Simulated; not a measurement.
# LiVPO4F: paramagnetic NMR shifts

Wanted: contact shifts and dipolar anisotropies of 7Li, 31P and 19F in paramagnetic LiVPO4F at 340 K.

What was measured: 7Li shift 111 ppm at 330 K, in “Multinuclear NMR Studies of Ion Mobility Pathways in Cathode Materials for Lithium Ion Batteries” (Davis, Ph.D. Thesis, McMaster University, 2011).

Program: an electronic-structure code. Level of theory: DFT, PBEsol+U, plane-wave PAW, default files (PAW set soft_2), collinear spin, scalar-relativistic. Results are calculated unless marked as measured.

**1. Set-up**

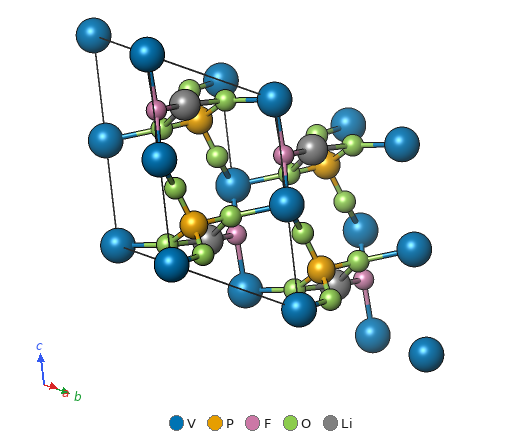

The starting structure, seen slightly off an axis (vanadium blue, phosphorus orange, fluorine pink, oxygen green, lithium grey). 1×2×1 cells are drawn. Bonds to atoms that aren't drawn are left out. Some periodic images of atoms are drawn too.

The cell is a computed entry of the Materials Project. The atoms were relaxed beforehand at this level of theory at fixed cell, with all moments parallel.

**2. All moments parallel**

The hyperfine field is read from the state with all V moments parallel, which stands for the saturated paramagnet. A Hubbard U holds the open shell closer to the ion than the plain functional does, which changes how much spin reaches the ligands.

input.yaml

```yaml
crystal:
  lattice:
    - [5.2377348275, 0.0, 0.0]
    - [-0.7322714658, 5.3414430468, 0.0]
    - [-2.3864864848, -2.5055003308, 6.5718911137]
  atoms:
    - { symbol: V, position: [0.0, 0.0, 0.5], spin: 2.0 }
    - { symbol: V, position: [0.0, 0.0, 0.0], spin: 2.0 }
    - { symbol: P, position: [0.6768476624, 0.3558326586, 0.2359162574] }
    - { symbol: P, position: [0.3231523376, 0.6441673414, 0.7640837426] }
    - { symbol: F, position: [0.8757805424, 0.0743185564, 0.7390774541] }
    - { symbol: F, position: [0.1242194576, 0.9256814436, 0.2609225459] }
    - { symbol: O, position: [0.8609780094, 0.3252834967, 0.1046934819] }
    - { symbol: O, position: [0.1390219906, 0.6747165033, 0.8953065181] }
    - { symbol: O, position: [0.2492466945, 0.792063869, 0.6144116715] }
    - { symbol: O, position: [0.7507533055, 0.207936131, 0.3855883285] }
    - { symbol: O, position: [0.6356766287, 0.7490213756, 0.9090382391] }
    - { symbol: O, position: [0.3643233713, 0.2509786244, 0.0909617609] }
    - { symbol: O, position: [0.7006233304, 0.6565078396, 0.343309669] }
    - { symbol: O, position: [0.2993766696, 0.3434921604, 0.656690331] }
    - { symbol: Li, position: [0.7225726578, 0.3768195002, 0.8161199301] }
    - { symbol: Li, position: [0.2774273422, 0.6231804998, 0.1838800699] }
magnetization:
  spin_polarized: true
kpoints:
  mp_grid: { grid: [5, 5, 4] }
scf:
  lower_state_search: "off"
  occupations: { method: fermi_dirac, width: 0.02 }
hamiltonian:
  xc: pbesol
  hubbard: [{ species: V, l: d, u_eff: 3.25 }]
output:
  efg:
    contact_densities: true
    quadrupole_moments_barn: { V: -0.052, O: -0.02558, Li: -0.0401 }
  forces: false
  write_density: true
  write_potential: true
  elf: true
  volumetric_format: npy
```

Run with:

```bash
dft run input.yaml --threads 4 --pin off --max-ram 8192MiB --backend cpu --events-out ev --progress --plain --runs-dir out
```

Numbers of over 12 decimals in the logs are rounded to 6 here.

Log:

```text
[a pick of lines, long numbers rounded; other set-up, energy and force rows are left out]
Functional definition: PBEsol
Crystal: 16 atoms, lattice volume = 183.862 Å³
Basis set: ecut = 420 eV, 3601 PW (Γ)
Symmetry: 2 space group operations
Magnetic group: BNS 2.4 (UNI 4), of the structure as read, at distance tolerance 5.7e-5 Å
k-points: 51 of 100
Functional: x = pbesol(κ = 0.804, μ = 0.123457), c = pbesol(β = 0.046)
SCF iter   1: F=—  HF=-13766.643503 eV  |F-HF|=—  |Δ(HF+E_count)|=         —  Δρ=1.68e-1 (↑1.68e-1 ↓9.96e-2)  dr2=1.47e2  dr2_m=2.68e0  M=4.353 μB ∫|m|=6.909 μB  β_m=1.00  ethr=3.10e-3  ⟨swp⟩=7.1  Hψ=31016  notcnv=0  defer=173
preconditioner: auto → Kerker (q_TF=auto, 2.481 Å⁻¹)  [metal: Δε(μ)=0.009 eV  Ē_g=13.360 eV  σ=0.020 eV  W_gap=0.11  n_scr=38 (ndim 8)  ℏωp=25.1 eV  f_vac=0.023  D(μ)=5.15/eV (n_scr^D=32)]
SCF iter   2: F=—  HF=-13753.358243 eV  |F-HF|=—  |Δ(HF+E_count)|=    1.33e1  Δρ=5.75e-2 (↑5.75e-2 ↓3.46e-2)  dr2=9.19e0  dr2_m=1.23e0  M=4.000 μB ∫|m|=4.862 μB  β_m=0.30  ethr=3.10e-3  ⟨swp⟩=4.0  Hψ=17806  notcnv=0  defer=1195
SCF iter   3: F=—  HF=-13752.968352 eV  |F-HF|=—  |Δ(HF+E_count)|=   3.90e-1  Δρ=3.86e-2 (↑3.86e-2 ↓2.35e-2)  dr2=4.01e0  dr2_m=6.37e-1  M=4.000 μB ∫|m|=4.896 μB  β_m=1.00  ethr=3.10e-3  ⟨swp⟩=2.1  Hψ=11298  notcnv=0  defer=1201
SCF iter   4: F=—  HF=-13753.070324 eV  |F-HF|=—  |Δ(HF+E_count)|=   1.02e-1  Δρ=1.70e-2 (↑1.70e-2 ↓1.14e-2)  dr2=1.47e0  dr2_m=6.62e-2  M=4.000 μB ∫|m|=4.831 μB  β_m=0.30  ethr=3.10e-3  ⟨swp⟩=3.8  Hψ=12368  notcnv=0  defer=1192
SCF iter   5: F=—  HF=-13753.273555 eV  |F-HF|=—  |Δ(HF+E_count)|=   2.03e-1  Δρ=1.05e-2 (↑1.05e-2 ↓8.78e-3)  dr2=5.28e-1  dr2_m=2.49e-2  M=4.000 μB ∫|m|=4.708 μB  β_m=0.30  ethr=1.42e-3  ⟨swp⟩=3.2  Hψ=9056  notcnv=0  defer=1159
SCF iter   6: F=—  HF=-13753.497365 eV  |F-HF|=—  |Δ(HF+E_count)|=   2.24e-1  Δρ=8.99e-3 (↑8.99e-3 ↓5.67e-3)  dr2=3.40e-1  dr2_m=2.66e-2  M=4.000 μB ∫|m|=4.601 μB  β_m=0.65  ethr=5.08e-4  ⟨swp⟩=2.5  Hψ=6838  notcnv=0  defer=1159
SCF iter   7: F=—  HF=-13753.862255 eV  |F-HF|=—  |Δ(HF+E_count)|=   3.65e-1  Δρ=4.05e-3 (↑4.03e-3 ↓4.05e-3)  dr2=1.28e-1  dr2_m=5.40e-3  M=4.000 μB ∫|m|=4.389 μB  β_m=0.66  ethr=3.27e-4  ⟨swp⟩=3.9  Hψ=13304  notcnv=0  defer=1156
SCF iter   8: F=—  HF=-13753.878038 eV  |F-HF|=—  |Δ(HF+E_count)|=   1.58e-2  Δρ=2.49e-3 (↑2.49e-3 ↓1.46e-3)  dr2=4.67e-2  dr2_m=2.56e-3  M=4.000 μB ∫|m|=4.308 μB  β_m=0.83  ethr=1.23e-4  ⟨swp⟩=3.6  Hψ=10255  notcnv=0  defer=1141
SCF iter   9: F=—  HF=-13753.905399 eV  |F-HF|=—  |Δ(HF+E_count)|=   2.74e-2  Δρ=2.16e-3 (↑2.16e-3 ↓7.44e-4)  dr2=1.75e-2  dr2_m=1.76e-3  M=4.000 μB ∫|m|=4.296 μB  β_m=0.92  ethr=4.49e-5  ⟨swp⟩=3.5  Hψ=12098  notcnv=0  defer=1141
SCF iter  10: F=—  HF=-13753.930174 eV  |F-HF|=—  |Δ(HF+E_count)|=   2.48e-2  Δρ=2.03e-3 (↑2.03e-3 ↓7.03e-4)  dr2=8.44e-3  dr2_m=1.51e-3  M=4.000 μB ∫|m|=4.282 μB  β_m=0.96  ethr=1.68e-5  ⟨swp⟩=3.6  Hψ=12508  notcnv=0  defer=1136
[...]
SCF iter  25: F=—  HF=-13754.011551 eV  |F-HF|=—  |Δ(HF+E_count)|=   1.94e-5  Δρ=4.34e-5 (↑4.34e-5 ↓1.26e-5)  dr2=2.68e-6  dr2_m=7.39e-7  M=4.000 μB ∫|m|=4.297 μB  β_m=1.00  ethr=4.36e-9  ⟨swp⟩=2.5  Hψ=11789  notcnv=0  defer=1105
SCF iter  26: F=—  HF=-13754.011570 eV  |F-HF|=—  |Δ(HF+E_count)|=   1.90e-5  Δρ=4.14e-5 (↑4.14e-5 ↓1.48e-5)  dr2=2.54e-6  dr2_m=6.08e-7  M=4.000 μB ∫|m|=4.296 μB  β_m=0.53  ethr=2.58e-9  ⟨swp⟩=2.5  Hψ=11933  notcnv=0  defer=1104
SCF iter  27: F=—  HF=-13754.011587 eV  |F-HF|=—  |Δ(HF+E_count)|=   1.70e-5  Δρ=2.04e-5 (↑2.04e-5 ↓5.78e-6)  dr2=9.04e-7  dr2_m=1.63e-7  M=4.000 μB ∫|m|=4.296 μB  β_m=0.91  ethr=2.44e-9  ⟨swp⟩=2.7  Hψ=11774  notcnv=0  defer=1104
SCF iter  28: F=—  HF=-13754.011596 eV  |F-HF|=—  |Δ(HF+E_count)|=   9.09e-6  Δρ=9.80e-6 (↑9.80e-6 ↓8.25e-6)  dr2=5.72e-7  dr2_m=1.64e-8  M=4.000 μB ∫|m|=4.296 μB  β_m=0.92  ethr=8.69e-10  ⟨swp⟩=3.1  Hψ=15155  notcnv=0  defer=1104
SCF iter  29: F=—  HF=-13754.011596 eV  |F-HF|=—  |Δ(HF+E_count)|=   9.93e-8  Δρ=6.54e-6 (↑6.54e-6 ↓3.94e-6)  dr2=2.17e-7  dr2_m=8.92e-9  M=4.000 μB ∫|m|=4.296 μB  β_m=0.96  ethr=5.50e-10  ⟨swp⟩=2.0  Hψ=11245  notcnv=0  defer=1104
iter 30 met the thresholds in force, and the SCF goes on: an eigenvalue changes by 0.16 meV, over its tolerance of 0.07 meV (output.eigenvalues, Limitations)
SCF iter  30: F=-13754.011596 eV  HF=-13754.011596 eV  |F-HF|=2.05e-8  |Δ(HF+E_count)|=   8.78e-8  Δρ=4.79e-6 (↑4.79e-6 ↓2.88e-6)  dr2=8.04e-8  dr2_m=5.23e-9  M=4.000 μB ∫|m|=4.296 μB  β_m=0.98  ethr=9.62e-11  ⟨swp⟩=13.0  Hψ=37613  notcnv=0
iter 31 met the thresholds in force, and the SCF goes on: an eigenvalue changes by 0.10 meV, over its tolerance of 0.06 meV (output.eigenvalues, Limitations)
SCF iter  31: F=-13754.011596 eV  HF=-13754.011596 eV  |F-HF|=6.95e-9  |Δ(HF+E_count)|=   7.72e-8  Δρ=3.13e-6 (↑3.13e-6 ↓1.28e-6)  dr2=1.67e-8  dr2_m=3.26e-9  M=4.000 μB ∫|m|=4.296 μB  β_m=1.00  ethr=7.73e-11  ⟨swp⟩=2.0  Hψ=19617  notcnv=0
SCF iter  32: F=-13754.011596 eV  HF=-13754.011596 eV  |F-HF|=3.40e-8  |Δ(HF+E_count)|=   4.04e-8  Δρ=3.53e-6 (↑3.53e-6 ↓2.61e-6)  dr2=5.13e-8  dr2_m=2.53e-9  M=4.000 μB ∫|m|=4.296 μB  ethr=1.61e-11  ⟨swp⟩=1.6  Hψ=20675  notcnv=0
SCF 1 converged in 32 iterations: F = -13754.011596 eV  dr2 = 5.13e-8
SCF converged after 32 iterations
an eigenvalue changed by more than its tolerance at an iteration that met the thresholds in force, so the SCF went on 2 times, its first undamped step at iteration 31: the last check found none over its tolerance
Magnetization: 4.0000 μB (54.0000 up, 50.0000 down)
Absolute magnetization: 4.3017 μB (∫|ρ↑−ρ↓|, with the PAW one-centre terms)
Per-site moments (μB) at R_I (Å): [(1.555340, 0.816859), (1.544725, 0.811228), (0.0033963, 0.631518), (0.0033963, 0.631518), (0.011071, 0.797681), (0.011071, 0.797681), (-0.00557096, 0.647115), (-0.00557096, 0.647115), (-0.00622392, 0.631518), (-0.00622392, 0.631518), (-0.011109, 0.641773), (-0.011109, 0.641773), (-0.012244, 0.640300), (-0.012244, 0.640300), (0.000500985, 0.797681), (0.000500985, 0.797681)]
Free energy (F): -13754.011596 eV
Fermi energy:    6.050301 eV
--- PAW observables at the nuclei: V_zz in 10²¹ V/m², potentials from the cell's mean, atoms counted from 1 ---
  atom   1  V  V_zz =    -6.492001   η = 0.5149   by run symmetry: allowed   C_q = +8.1627 MHz
            electrostatic potential = -2685.613531 V   contact ρ = 65835.980345 e/Å³   contact ρ_s (e/Å³): all electrons -1.847432, valence +1.492011
  atom   2  V  V_zz =    +7.059494   η = 0.8951   by run symmetry: allowed   C_q = -8.8763 MHz
            electrostatic potential = -2685.531366 V   contact ρ = 65836.282486 e/Å³   contact ρ_s (e/Å³): all electrons -1.767999, valence +1.562976
  atom   3  P  V_zz =    -1.225245   η = 0.1501   by run symmetry: allowed
            electrostatic potential = -1488.730916 V   contact ρ = 15949.664346 e/Å³   contact ρ_s (e/Å³): all electrons +0.252158, valence +0.247053
  atom   4  P  V_zz =    -1.225245   η = 0.1501   by run symmetry: allowed
            electrostatic potential = -1488.730916 V   contact ρ = 15949.664346 e/Å³   contact ρ_s (e/Å³): all electrons +0.252158, valence +0.247053
  atom   5  F  V_zz =    +8.436282   η = 0.7287   by run symmetry: allowed
            electrostatic potential = -735.891163 V   contact ρ = 3108.569654 e/Å³   contact ρ_s (e/Å³): all electrons -0.084744, valence -0.067272
  atom   6  F  V_zz =    +8.436282   η = 0.7287   by run symmetry: allowed
            electrostatic potential = -735.891163 V   contact ρ = 3108.569654 e/Å³   contact ρ_s (e/Å³): all electrons -0.084744, valence -0.067272
  atom   7  O  V_zz =    +8.923786   η = 0.2382   by run symmetry: allowed   C_q = -5.5196 MHz
            electrostatic potential = -619.629106 V   contact ρ = 2142.222923 e/Å³   contact ρ_s (e/Å³): all electrons -0.049547, valence -0.059075
  atom   8  O  V_zz =    +8.923786   η = 0.2382   by run symmetry: allowed   C_q = -5.5196 MHz
            electrostatic potential = -619.629106 V   contact ρ = 2142.222923 e/Å³   contact ρ_s (e/Å³): all electrons -0.049547, valence -0.059075
  atom   9  O  V_zz =    +9.766336   η = 0.0551   by run symmetry: allowed   C_q = -6.0407 MHz
            electrostatic potential = -620.039532 V   contact ρ = 2142.203147 e/Å³   contact ρ_s (e/Å³): all electrons -0.116523, valence -0.124563
  atom  10  O  V_zz =    +9.766336   η = 0.0551   by run symmetry: allowed   C_q = -6.0407 MHz
            electrostatic potential = -620.039532 V   contact ρ = 2142.203147 e/Å³   contact ρ_s (e/Å³): all electrons -0.116523, valence -0.124563
  atom  11  O  V_zz =    +9.567141   η = 0.0921   by run symmetry: allowed   C_q = -5.9175 MHz
            electrostatic potential = -619.836842 V   contact ρ = 2141.894504 e/Å³   contact ρ_s (e/Å³): all electrons -0.113672, valence -0.132706
  atom  12  O  V_zz =    +9.567141   η = 0.0921   by run symmetry: allowed   C_q = -5.9175 MHz
            electrostatic potential = -619.836842 V   contact ρ = 2141.894504 e/Å³   contact ρ_s (e/Å³): all electrons -0.113672, valence -0.132706
  atom  13  O  V_zz =    +9.462222   η = 0.3006   by run symmetry: allowed   C_q = -5.8526 MHz
            electrostatic potential = -619.949419 V   contact ρ = 2142.174433 e/Å³   contact ρ_s (e/Å³): all electrons -0.103322, valence -0.125338
  atom  14  O  V_zz =    +9.462222   η = 0.3006   by run symmetry: allowed   C_q = -5.8526 MHz
            electrostatic potential = -619.949419 V   contact ρ = 2142.174433 e/Å³   contact ρ_s (e/Å³): all electrons -0.103322, valence -0.125338
  atom  15  Li V_zz =    +0.111925   η = 0.8320   by run symmetry: allowed   C_q = -0.1085 MHz
            electrostatic potential = -167.816767 V   contact ρ = 92.877627 e/Å³   contact ρ_s (e/Å³): all electrons +0.008697, valence +0.008587
  atom  16  Li V_zz =    +0.111925   η = 0.8320   by run symmetry: allowed   C_q = -0.1085 MHz
            electrostatic potential = -167.816767 V   contact ρ = 92.877627 e/Å³   contact ρ_s (e/Å³): all electrons +0.008697, valence +0.008587
--- Band table (eV; the first three rows and the last of 102) ---
  k-point 0 ↑: bands = ["-59.7124", "-59.5886", "-38.1754", "-38.1714", "-33.8190", "-33.6736", "-33.6610", "-33.5927", "-33.4552", "-33.2828", "-17.7548", "-17.5257", "-15.9062", "-15.6514", "-13.4492", "-13.3581", "-13.3485", "-13.1845", "-13.0950", "-13.0504", "-4.0381", "-3.2785", "-1.9235", "-1.5048", "-1.4102", "-1.0475", "-0.7428", "-0.7062", "-0.4127", "-0.2997", "0.0654", "0.1592", "0.4798", "0.8996", "0.960 [...]
  k-point 1 ↑: bands = ["-59.7124", "-59.5886", "-38.1754", "-38.1715", "-33.8188", "-33.6727", "-33.6617", "-33.5927", "-33.4547", "-33.2836", "-17.7214", "-17.5587", "-15.8756", "-15.6938", "-13.4106", "-13.3592", "-13.3367", "-13.1977", "-13.0994", "-13.0689", "-3.9681", "-3.4535", "-1.7234", "-1.4300", "-1.3139", "-1.1299", "-0.8311", "-0.6461", "-0.5634", "-0.2450", "0.0035", "0.0843", "0.3702", "0.8007", "1.074 [...]
  k-point 2 ↑: bands = ["-59.7124", "-59.5886", "-38.1754", "-38.1715", "-33.8187", "-33.6717", "-33.6627", "-33.5927", "-33.4542", "-33.2843", "-17.6494", "-17.6302", "-15.8125", "-15.7684", "-13.3802", "-13.3604", "-13.2838", "-13.2434", "-13.1120", "-13.0798", "-3.8137", "-3.6929", "-1.4212", "-1.3948", "-1.3017", "-1.0690", "-0.9554", "-0.8913", "-0.3446", "-0.3389", "-0.0581", "-0.0406", "0.4515", "0.5382", "1.2 [...]
  k-point 50 ↓: bands = ["-57.7979", "-57.6728", "-38.1735", "-38.1698", "-32.2755", "-32.0752", "-31.9450", "-31.8695", "-31.1533", "-30.8589", "-17.6746", "-17.5089", "-15.8135", "-15.6605", "-13.5804", "-13.3839", "-13.3188", "-13.1945", "-13.1003", "-13.0816", "-3.4020", "-3.2826", "-1.6226", "-1.1596", "-1.0884", "-1.0763", "-0.8587", "-0.5090", "-0.4339", "0.1555", "0.3246", "0.5052", "0.6098", "0.8641", "1.145 [...]
Occupation matrices written to <dir>
```

Elapsed: 66 s, on 4 threads of Arm Neoverse V2, shared host; peak memory 1.4 GiB.

The cell holds 4.00 μB on 2 V, so S = 1.00. The contact field is B = (2μ₀/3) μB ρ_s, 7.769 T for 1 e/Å³, and A_iso = γB/(2πS) sums over all ions. The valence part leaves out the polarisation of the shells that the files keep in the core (H has none; for Li and Na most or all inner electrons count as valence):

```tsv
site	atom	atoms in cell	links to V	field (T)	valence part (T)	A_iso (MHz)
Li	15	2	4 V through links of 93 to 101° (3), 102° (1) and 121 to 126° (2)	0.0676	0.0667	1.12
P	3	2	4 V through links of 127° (1), 138 to 147° (2) and 149° (1)	1.96	1.92	33.8
F	5	2	bonded to 2 V at 2.01 to 2.03 Å	-0.658	-0.523	-26.4
O(1)	7	2	bonded to 1 V at 2.03 Å	-0.385	-0.459	2.22
O(2)	9	2	bonded to 1 V at 1.98 Å	-0.905	-0.968	5.23
O(3)	11	2	bonded to 1 V at 1.97 Å	-0.883	-1.03	5.10
O(4)	13	2	bonded to 1 V at 2.01 Å	-0.803	-0.974	4.64
```

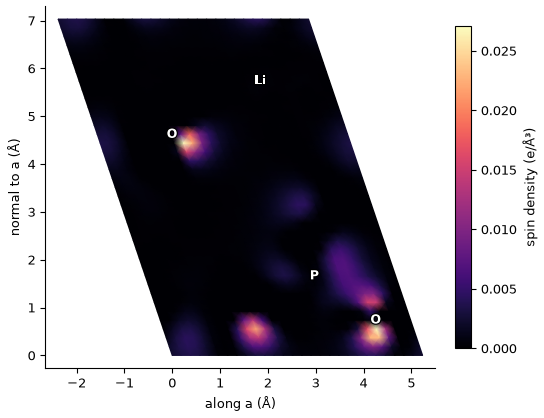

Spin density in the ac plane at fractional y = 0.343, with atoms of P and O and Li within 0.2 Å of it.

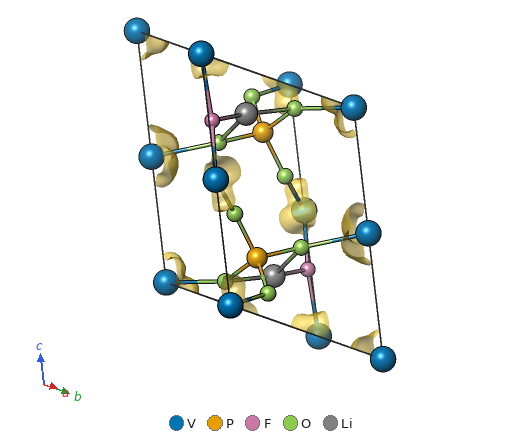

Surface of spin density = 0.19 e/Å³, which holds about 70 % of the integral of its size. Bonds to atoms that aren't drawn are left out.

(Continued in part 2 of 2.)

[Logs are printed without paths, hosts, clocks, repeated set-up lines and the standing remarks that a program may print on its own settings, such as how far it seeks lower states.]

[Hosts, paths, dates, database ids (printed as entryN), source tags and the programs' standing remarks are cut or masked in the printed files.]
